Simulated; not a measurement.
**C₆H₁₆Cl₂HfN₂: a spread of methods and bases**

How do the results and run time of C₆H₁₆Cl₂HfN₂ respond when the settings are drawn wide?

Program: an electronic-structure code, Gaussian basis. Level of theory: the settings change from run to run. These are calculated values, not measurements.

## 1. The geometry

The structure was relaxed beforehand with PBE0-D4 in a triple-zeta def2 set. Hf takes a core potential in def2 sets; no spin-orbit term is included.

SMILES `CC[N](CC)[Hf]([Cl])([Cl])[N](C)C`, 27 atoms, charge 0, spin multiplicity 1.

Atoms are counted from 1 here; the program's logs count them from 0.

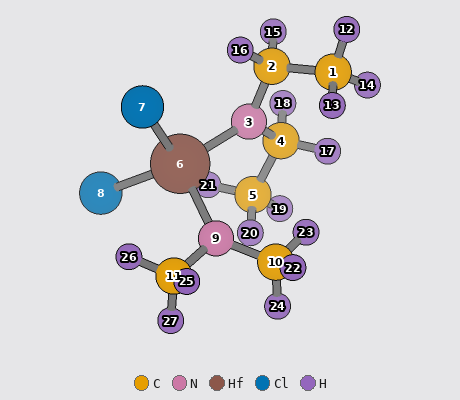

The geometry (carbon amber, nitrogen pink, hafnium brown, chlorine blue, hydrogen purple); atoms are numbered from 1 in the order of the file.

## 2. r2SCAN50/x2c-TZVPPall

Options: atoms shaken by 0.08 Å, a grid of angular degree 47, a point charge of 2.00 e beside it.

The input, in.yaml:

```yaml
crystal:
  periodic: [false, false, false]
  atoms:
    - {symbol: C, position_ang: [1.470228, 2.704279, -0.601196]}
    - {symbol: C, position_ang: [0.296097, 2.498530, 0.421822]}
    - {symbol: N, position_ang: [-0.549330, 1.189461, 0.110886]}
    - {symbol: C, position_ang: [-1.511679, 1.209518, -0.793751]}
    - {symbol: C, position_ang: [-2.280953, 0.066789, -0.976513]}
    - {symbol: Hf, position_ang: [-0.361484, -0.332907, 1.535435]}
    - {symbol: Cl, position_ang: [1.355025, 0.333643, 3.075310]}
    - {symbol: Cl, position_ang: [-2.273555, -1.316451, 2.513157]}
    - {symbol: N, position_ang: [0.664610, -1.827429, 0.442235]}
    - {symbol: C, position_ang: [1.075477, -1.909404, -0.861262]}
    - {symbol: C, position_ang: [0.874441, -2.945338, 1.219646]}
    - {symbol: H, position_ang: [1.871405, 3.452799, -0.512078]}
    - {symbol: H, position_ang: [1.927470, 1.742521, -0.604064]}
    - {symbol: H, position_ang: [0.795966, 2.696311, -1.652467]}
    - {symbol: H, position_ang: [-0.347106, 3.466383, 0.374833]}
    - {symbol: H, position_ang: [0.711335, 2.362816, 1.256772]}
    - {symbol: H, position_ang: [-0.967199, 1.208227, -1.857577]}
    - {symbol: H, position_ang: [-2.036907, 2.207182, -0.776043]}
    - {symbol: H, position_ang: [-2.915816, 0.120938, -1.833015]}
    - {symbol: H, position_ang: [-1.713608, -0.976696, -0.983889]}
    - {symbol: H, position_ang: [-3.067383, 0.112828, -0.239572]}
    - {symbol: H, position_ang: [2.131409, -1.905321, -0.930573]}
    - {symbol: H, position_ang: [0.689853, -1.108427, -1.559575]}
    - {symbol: H, position_ang: [0.610764, -2.706377, -1.429584]}
    - {symbol: H, position_ang: [1.880018, -3.153286, 1.279135]}
    - {symbol: H, position_ang: [0.595491, -2.802091, 2.259898]}
    - {symbol: H, position_ang: [0.323971, -3.722367, 0.770287]}
basis:
  gaussian: {orbitals: x2c-TZVPPall, final_grid: {core_spheres: 20, valence_spheres: 16, degree: 47}, point_charges: [{charge: 2.00, position_ang: [5.450, 0.168, 0.684]}]}
hamiltonian: {xc: {name: r2SCAN50}}
output: {forces: true}
```

On the command line:

```console
$ dft run in.yaml --threads 11 --pin off --events-out ev --progress --plain --max-ram 120832MiB --backend cuda --devices 0, --max-vram 75GiB
```

The program printed, shortened:

```text
Functional definition: r2SCAN50
  name "r2SCAN50"
  cite "Bursch, Neugebauer, Ehlert & Grimme, J. Chem. Phys. 156, 134105 (2022) doi:10.1063/5.0086040"
  cite "Furness, Kaplan, Ning, Perdew & Sun, J. Phys. Chem. Lett. 11, 8208 (2020) doi:10.1021/acs.jpclett.0c02405"
  cite "Furness, Kaplan, Ning, Perdew & Sun, J. Phys. Chem. Lett. 11, 9248 (2020) doi:10.1021/acs.jpclett.0c03077"
  parent r2scan
[...]
4323 factors; their error is unknown
[...]
mean field -444933.89287061 eV, -16351.0189759706 hartree, gradient 6.1e-5 eV, S^2 0.000000; 0 other end points of the search recorded, 0 dependent functions left out
[...]
reference -444933.89288780 eV, -16351.0189766023 hartree; 86, 86 occupied and 567, 567 virtual orbitals, 4323 factors
Total energy: -444933.89288780 eV, -16351.0189766023 hartree
Relativity: scalar
Atom 0 at     1.470228     2.704279    -0.601196 Å, force   -13.011167   -14.609368    -4.421939 eV/Å
Atom 1 at     0.296097     2.498530     0.421822 Å, force    -4.289394     0.849456    -8.063303 eV/Å
Atom 2 at    -0.549330     1.189461     0.110886 Å, force     4.802876     0.445840     6.888218 eV/Å
Atom 3 at    -1.511679     1.209518    -0.793751 Å, force     1.975652     4.957853    -6.938739 eV/Å
Atom 4 at    -2.280953     0.066789    -0.976513 Å, force    -2.866818    -4.620249     1.095972 eV/Å
Atom 5 at    -0.361484    -0.332907     1.535435 Å, force     0.622963    -0.598835    -2.540845 eV/Å
[...]
Atom 11 at     1.871405     3.452799    -0.512078 Å, force     8.129545    13.778262     1.733293 eV/Å
Atom 12 at     1.927470     1.742521    -0.604064 Å, force     1.255108    -0.210844    -0.129910 eV/Å
Atom 13 at     0.795966     2.696311    -1.652467 Å, force     2.540238     0.242059     2.642388 eV/Å
Atom 14 at    -0.347106     3.466383     0.374833 Å, force     0.875905    -2.161715     0.418723 eV/Å
Atom 15 at     0.711335     2.362816     1.256772 Å, force     2.573215    -0.804870     6.894299 eV/Å
Atom 16 at    -0.967199     1.208227    -1.857577 Å, force    -0.727033     0.895761     1.467678 eV/Å
Atom 17 at    -2.036907     2.207182    -0.776043 Å, force    -0.163902    -1.359564    -0.112881 eV/Å
Atom 18 at    -2.915816     0.120938    -1.833015 Å, force     0.311404    -0.081954    -0.906174 eV/Å
Atom 19 at    -1.713608    -0.976696    -0.983889 Å, force    -1.216859     2.434040     0.142639 eV/Å
Atom 20 at    -3.067383     0.112828    -0.239572 Å, force    -0.087432    -1.091814     0.877882 eV/Å
Atom 21 at     2.131409    -1.905321    -0.930573 Å, force     1.378207    -0.446745    -0.531741 eV/Å
Atom 22 at     0.689853    -1.108427    -1.559575 Å, force     0.670772    -0.094366     1.448037 eV/Å
Atom 23 at     0.610764    -2.706377    -1.429584 Å, force     0.575173    -1.063263     0.311976 eV/Å
Atom 24 at     1.880018    -3.153286     1.279135 Å, force     2.494977    -1.060564    -0.013130 eV/Å
Atom 25 at     0.595491    -2.802091     2.259898 Å, force    -0.482480    -0.076631     0.021187 eV/Å
Atom 26 at     0.323971    -3.722367     0.770287 Å, force    -0.365745    -1.585846     0.162200 eV/Å
Dipole moment:    -1.184145     0.175158    -0.541857 e Å
```

Run time: 4.9 s. Hardware: 1 × H100 with 11 threads of AMD EPYC 7R13, shared host; peak host memory 2 GiB.

Largest force 20.057 eV/Å, dipole 6.31 D.

## 3. B3LYP5/ANO-RCC-VTZP

Set apart from the defaults: multiplicity 3.

The input, in.yaml:

```yaml
crystal:
  periodic: [false, false, false]
  atoms:
    - {symbol: C, position_ang: [1.326324, 2.588841, -0.716457]}
    - {symbol: C, position_ang: [0.277933, 2.404335, 0.370284]}
    - {symbol: N, position_ang: [-0.512382, 1.185376, 0.241044]}
    - {symbol: C, position_ang: [-1.421900, 1.207726, -0.886879]}
    - {symbol: C, position_ang: [-2.336871, 0.000283, -0.930389]}
    - {symbol: Hf, position_ang: [-0.228211, -0.320854, 1.552712]}
    - {symbol: Cl, position_ang: [1.294896, 0.302209, 3.265557]}
    - {symbol: Cl, position_ang: [-2.212485, -1.229200, 2.503295]}
    - {symbol: N, position_ang: [0.649408, -1.773836, 0.483899]}
    - {symbol: C, position_ang: [1.048523, -1.863767, -0.895996]}
    - {symbol: C, position_ang: [0.955370, -2.970536, 1.239133]}
    - {symbol: H, position_ang: [1.900058, 3.500921, -0.535695]}
    - {symbol: H, position_ang: [2.022484, 1.746298, -0.726631]}
    - {symbol: H, position_ang: [0.877650, 2.673279, -1.708127]}
    - {symbol: H, position_ang: [-0.399185, 3.270985, 0.383638]}
    - {symbol: H, position_ang: [0.780454, 2.400179, 1.343662]}
    - {symbol: H, position_ang: [-0.856906, 1.260752, -1.827884]}
    - {symbol: H, position_ang: [-2.030471, 2.123619, -0.843931]}
    - {symbol: H, position_ang: [-2.967381, 0.035415, -1.820650]}
    - {symbol: H, position_ang: [-1.769534, -0.935982, -0.975345]}
    - {symbol: H, position_ang: [-2.991114, -0.039458, -0.057009]}
    - {symbol: H, position_ang: [2.129858, -2.036943, -0.987976]}
    - {symbol: H, position_ang: [0.811702, -0.939240, -1.425155]}
    - {symbol: H, position_ang: [0.540242, -2.692944, -1.409003]}
    - {symbol: H, position_ang: [2.033521, -3.178748, 1.244406]}
    - {symbol: H, position_ang: [0.642594, -2.870230, 2.286437]}
    - {symbol: H, position_ang: [0.435402, -3.848500, 0.833059]}
basis:
  gaussian: {orbitals: ANO-RCC-VTZP}
magnetization: {spin_polarized: true, initial_magnetization: 2}
hamiltonian: {xc: {name: B3LYP5}}
output: {forces: true}
```

The command is unchanged.

The program printed, shortened:

```text
Functional definition: B3LYP5
  name "B3LYP5"
  cite "Stephens, Devlin, Chabalowski & Frisch, J. Phys. Chem. 98, 11623 (1994) doi:10.1021/j100096a001"
  cite "Becke, Phys. Rev. A 38, 3098 (1988) doi:10.1103/PhysRevA.38.3098"
  cite "Lee, Yang & Parr, Phys. Rev. B 37, 785 (1988) doi:10.1103/PhysRevB.37.785"
  cite "Vosko, Wilk & Nusair, Can. J. Phys. 58, 1200 (1980) doi:10.1139/p80-159"
[...]
4560 factors; their error is unknown
[...]
mean field -444940.99887329 eV, -16351.2801167523 hartree, gradient 1.8e-5 eV, S^2 2.010961; 9 other end points of the search recorded, 0 dependent functions left out
[...]
reference -444940.99937406 eV, -16351.2801351553 hartree; 87, 85 occupied and 549, 551 virtual orbitals, 4560 factors
Total energy: -444940.99937406 eV, -16351.2801351553 hartree
Relativity: scalar
[...]
Atom 17 at    -2.030471     2.123619    -0.843931 Å, force     0.117090     0.036018    -0.044074 eV/Å
Atom 18 at    -2.967381     0.035415    -1.820650 Å, force     0.015090     0.068469    -0.017003 eV/Å
Atom 19 at    -1.769534    -0.935982    -0.975345 Å, force    -0.088681     0.128210     0.036638 eV/Å
Atom 20 at    -2.991114    -0.039458    -0.057009 Å, force     0.083164    -0.029690    -0.088056 eV/Å
Atom 21 at     2.129858    -2.036943    -0.987976 Å, force     0.016123    -0.116348    -0.086221 eV/Å
Atom 22 at     0.811702    -0.939240    -1.425155 Å, force    -0.010323    -0.097766     0.017481 eV/Å
Atom 23 at     0.540242    -2.692944    -1.409003 Å, force    -0.006050     0.047563     0.068904 eV/Å
Atom 24 at     2.033521    -3.178748     1.244406 Å, force    -0.008404     0.003981    -0.082541 eV/Å
Atom 25 at     0.642594    -2.870230     2.286437 Å, force     0.042161     0.024882    -0.195407 eV/Å
Atom 26 at     0.435402    -3.848500     0.833059 Å, force     0.074025    -0.001570    -0.035652 eV/Å
Dipole moment:     0.244662     0.191701    -1.376512 e Å
```

Run time: 29 s. Hardware: 1 × H100 with 11 threads of AMD EPYC 7R13, shared host; peak host memory 3.3 GiB.

Largest force 2.814 eV/Å, dipole 6.78 D, ⟨S²⟩ 2.011.

## 4. r2SCAN/def2-TZVP

Set apart from the defaults: atoms shaken by 0.08 Å, high accuracy.

The input, in.yaml:

```yaml
crystal:
  periodic: [false, false, false]
  atoms:
    - {symbol: C, position_ang: [1.428477, 2.677133, -0.740315]}
    - {symbol: C, position_ang: [0.340039, 2.459772, 0.439555]}
    - {symbol: N, position_ang: [-0.387395, 1.256005, 0.156128]}
    - {symbol: C, position_ang: [-1.402963, 1.155296, -0.911686]}
    - {symbol: C, position_ang: [-2.405824, -0.008995, -0.918332]}
    - {symbol: Hf, position_ang: [-0.197306, -0.202340, 1.500497]}
    - {symbol: Cl, position_ang: [1.299112, 0.273778, 3.426012]}
    - {symbol: Cl, position_ang: [-2.310629, -1.239568, 2.501769]}
    - {symbol: N, position_ang: [0.556645, -1.823082, 0.449070]}
    - {symbol: C, position_ang: [1.056042, -1.829154, -0.898033]}
    - {symbol: C, position_ang: [1.020326, -3.059980, 1.179028]}
    - {symbol: H, position_ang: [1.872614, 3.441790, -0.424311]}
    - {symbol: H, position_ang: [1.965439, 1.671715, -0.598260]}
    - {symbol: H, position_ang: [1.026636, 2.704376, -1.694671]}
    - {symbol: H, position_ang: [-0.579413, 3.340024, 0.449437]}
    - {symbol: H, position_ang: [0.819738, 2.393421, 1.330147]}
    - {symbol: H, position_ang: [-0.890310, 1.342384, -1.803968]}
    - {symbol: H, position_ang: [-2.192862, 2.111304, -0.777503]}
    - {symbol: H, position_ang: [-2.917575, 0.074419, -1.847683]}
    - {symbol: H, position_ang: [-1.912220, -0.865303, -0.880374]}
    - {symbol: H, position_ang: [-2.981311, -0.074828, -0.016152]}
    - {symbol: H, position_ang: [2.171528, -1.944181, -1.041094]}
    - {symbol: H, position_ang: [0.846665, -0.921021, -1.449482]}
    - {symbol: H, position_ang: [0.568554, -2.803843, -1.245291]}
    - {symbol: H, position_ang: [2.050619, -3.277587, 1.183475]}
    - {symbol: H, position_ang: [0.620756, -2.975254, 2.379689]}
    - {symbol: H, position_ang: [0.369437, -3.795263, 0.862333]}
basis:
  gaussian: {orbitals: def2-TZVP}
hamiltonian: {xc: {name: r2SCAN}}
accuracy: high
output: {forces: true}
```

The command is unchanged.

The program printed, shortened:

```text
Functional definition: r2SCAN
  name "r2SCAN"
  cite "Furness, Kaplan, Ning, Perdew & Sun, J. Phys. Chem. Lett. 11, 8208 (2020) doi:10.1021/acs.jpclett.0c02405"
  cite "Furness, Kaplan, Ning, Perdew & Sun, J. Phys. Chem. Lett. 11, 9248 (2020) doi:10.1021/acs.jpclett.0c03077"
  parent r2scan
[...]
8703 factors; integrals over basis functions are off by at most 4.0e-6 eV
[...]
mean field -35815.74987655 eV, -1316.2045311759 hartree, gradient 2.4e-8 eV, S^2 0.000000; 0 other end points of the search recorded, 0 dependent functions left out
[...]
reference -35815.74987794 eV, -1316.2045312273 hartree; 56, 56 occupied and 402, 402 virtual orbitals, 8703 factors
Total energy: -35815.74987794 eV, -1316.2045312273 hartree
Atom 0 at     1.428477     2.677133    -0.740315 Å, force    -3.746456    -7.909612     2.036758 eV/Å
[...]
Atom 17 at    -2.192862     2.111304    -0.777503 Å, force     2.147794    -1.677552    -0.352485 eV/Å
Atom 18 at    -2.917575     0.074419    -1.847683 Å, force    -0.908621    -0.093024    -0.432088 eV/Å
Atom 19 at    -1.912220    -0.865303    -0.880374 Å, force     2.361888    -4.335513    -0.455668 eV/Å
Atom 20 at    -2.981311    -0.074828    -0.016152 Å, force    -0.954018     0.654221     0.232485 eV/Å
Atom 21 at     2.171528    -1.944181    -1.041094 Å, force    -0.729131    -0.124459     0.642920 eV/Å
Atom 22 at     0.846665    -0.921021    -1.449482 Å, force    -0.752520    -0.018567    -0.249515 eV/Å
Atom 23 at     0.568554    -2.803843    -1.245291 Å, force     0.731538     1.330744    -1.069333 eV/Å
Atom 24 at     2.050619    -3.277587     1.183475 Å, force     1.292196    -0.103345    -0.295818 eV/Å
Atom 25 at     0.620756    -2.975254     2.379689 Å, force     1.361895     0.023534    -2.992254 eV/Å
Atom 26 at     0.369437    -3.795263     0.862333 Å, force    -0.824217    -2.282658    -1.033320 eV/Å
Dipole moment:     0.273558     0.251769    -1.011926 e Å
```

It took 8 s on 1 × H100 with 11 threads of AMD EPYC 7R13, shared host; peak host memory 2.3 GiB.

Largest force 8.986 eV/Å, dipole 5.18 D.

## 5. B97M-V/def2-TZVPD

This run has unrestricted orbitals.

The input, in.yaml:

```yaml
crystal:
  periodic: [false, false, false]
  atoms:
    - {symbol: C, position_ang: [1.326324, 2.588841, -0.716457]}
    - {symbol: C, position_ang: [0.277933, 2.404335, 0.370284]}
    - {symbol: N, position_ang: [-0.512382, 1.185376, 0.241044]}
    - {symbol: C, position_ang: [-1.421900, 1.207726, -0.886879]}
    - {symbol: C, position_ang: [-2.336871, 0.000283, -0.930389]}
    - {symbol: Hf, position_ang: [-0.228211, -0.320854, 1.552712]}
    - {symbol: Cl, position_ang: [1.294896, 0.302209, 3.265557]}
    - {symbol: Cl, position_ang: [-2.212485, -1.229200, 2.503295]}
    - {symbol: N, position_ang: [0.649408, -1.773836, 0.483899]}
    - {symbol: C, position_ang: [1.048523, -1.863767, -0.895996]}
    - {symbol: C, position_ang: [0.955370, -2.970536, 1.239133]}
    - {symbol: H, position_ang: [1.900058, 3.500921, -0.535695]}
    - {symbol: H, position_ang: [2.022484, 1.746298, -0.726631]}
    - {symbol: H, position_ang: [0.877650, 2.673279, -1.708127]}
    - {symbol: H, position_ang: [-0.399185, 3.270985, 0.383638]}
    - {symbol: H, position_ang: [0.780454, 2.400179, 1.343662]}
    - {symbol: H, position_ang: [-0.856906, 1.260752, -1.827884]}
    - {symbol: H, position_ang: [-2.030471, 2.123619, -0.843931]}
    - {symbol: H, position_ang: [-2.967381, 0.035415, -1.820650]}
    - {symbol: H, position_ang: [-1.769534, -0.935982, -0.975345]}
    - {symbol: H, position_ang: [-2.991114, -0.039458, -0.057009]}
    - {symbol: H, position_ang: [2.129858, -2.036943, -0.987976]}
    - {symbol: H, position_ang: [0.811702, -0.939240, -1.425155]}
    - {symbol: H, position_ang: [0.540242, -2.692944, -1.409003]}
    - {symbol: H, position_ang: [2.033521, -3.178748, 1.244406]}
    - {symbol: H, position_ang: [0.642594, -2.870230, 2.286437]}
    - {symbol: H, position_ang: [0.435402, -3.848500, 0.833059]}
basis:
  gaussian: {orbitals: def2-TZVPD}
magnetization: {spin_polarized: true, initial_magnetization: 0}
hamiltonian: {xc: {name: B97M-V}}
output: {forces: true}
```

Same command.

The program printed, shortened:

```text
Functional definition: B97M-V
  name "B97M-V"
  cite "Mardirossian & Head-Gordon, J. Chem. Phys. 142, 074111 (2015) doi:10.1063/1.4907719"
  cite "Becke, J. Chem. Phys. 107, 8554 (1997) doi:10.1063/1.475007"
  cite "Vydrov & Van Voorhis, J. Chem. Phys. 133, 244103 (2010) doi:10.1063/1.3521275"
  # Of w^i u^j: cxij and so on, Table III.
[...]
  gx(w, u) = cx00 + cx01*u + cx02*u^2 + (cx10 + cx11*u)*w
  gss(w, u) = css00 + css02*u^2 + css10*w + (css32*w^3 + css42*w^4)*u^2
  gos(w, u) = cos00 + cos01*u + cos03*u^3 + cos10*w + cos32*w^3*u^2
[...]
      + integral(e_c_pw_mod_opposite_spin*gos(b97_w_opposite, b97_u_opposite)) + vv10(b, c)
3145 factors; their error is unknown
[...]
mean field -35819.79173742 eV, -1316.3530668233 hartree, gradient 5.3e-5 eV, S^2 0.000000; 0 other end points of the search recorded, 0 dependent functions left out
[...]
Atom 17 at    -2.030471     2.123619    -0.843931 Å, force     0.075597    -0.088418    -0.018871 eV/Å
Atom 18 at    -2.967381     0.035415    -1.820650 Å, force     0.101972    -0.018285     0.147846 eV/Å
Atom 19 at    -1.769534    -0.935982    -0.975345 Å, force    -0.069427     0.114098     0.010025 eV/Å
Atom 20 at    -2.991114    -0.039458    -0.057009 Å, force     0.098228    -0.002834    -0.135592 eV/Å
Atom 21 at     2.129858    -2.036943    -0.987976 Å, force    -0.135691     0.013073    -0.006017 eV/Å
Atom 22 at     0.811702    -0.939240    -1.425155 Å, force     0.024819    -0.124154     0.077244 eV/Å
Atom 23 at     0.540242    -2.692944    -1.409003 Å, force     0.074770     0.097113     0.049377 eV/Å
Atom 24 at     2.033521    -3.178748     1.244406 Å, force    -0.141414     0.008669     0.000232 eV/Å
Atom 25 at     0.642594    -2.870230     2.286437 Å, force     0.038367     0.003595    -0.155215 eV/Å
Atom 26 at     0.435402    -3.848500     0.833059 Å, force     0.078404     0.100071     0.057139 eV/Å
Dipole moment:     0.124518     0.115615    -0.781031 e Å
```

Run time: 6 s. Hardware: 1 × H100 with 11 threads of AMD EPYC 7R13, shared host.

Largest force 0.215 eV/Å, dipole 3.84 D, ⟨S²⟩ 0.000.

## 6. B2PLYP/def2-SVPD

Set apart from the defaults: multiplicity 3.

Edit in.yaml of step 5 so:

```diff
@@ -31,5 +31,4 @@
 basis:
-  gaussian: {orbitals: def2-TZVPD}
-magnetization: {spin_polarized: true, initial_magnetization: 0}
-hamiltonian: {xc: {name: B97M-V}}
-output: {forces: true}
+  gaussian: {orbitals: def2-SVPD}
+magnetization: {spin_polarized: true, initial_magnetization: 2}
+hamiltonian: {xc: {name: B2PLYP}}
```

Same command.

The program printed, shortened:

```text
Functional definition: B2PLYP
  name "B2PLYP"
  cite "Grimme, J. Chem. Phys. 124, 034108 (2006) doi:10.1063/1.2148954"
  cite "Becke, Phys. Rev. A 38, 3098 (1988) doi:10.1103/PhysRevA.38.3098"
  cite "Lee, Yang & Parr, Phys. Rev. B 37, 785 (1988) doi:10.1103/PhysRevB.37.785"
[...]
3677 factors; integrals over basis functions are off by at most 1.0e-3 eV
[...]
mean field -35765.50943345 eV, -1314.3582289464 hartree, gradient 3.6e-6 eV, S^2 2.008399; 14 other end points of the search recorded, 0 dependent functions left out
18 core orbitals not correlated: weight in the atoms' cores, before any rotation towards them, 1.000 or more for the frozen orbitals, at most 0.000 for the correlated occupied ones
reference -35765.50969172 eV, -1314.3582384377 hartree; 39, 37 occupied and 320, 322 virtual orbitals, 3677 factors
second order -59.57320388 eV of doubles, -0.00000000 eV of singles
Total energy: -35781.59445677 eV, -1314.9493426506 hartree
```

Wall time 10 s (1 × H100 with 11 threads of AMD EPYC 7R13, shared host); peak host memory 2.6 GiB.

⟨S²⟩ 2.008.

[end of part 1 of 2]
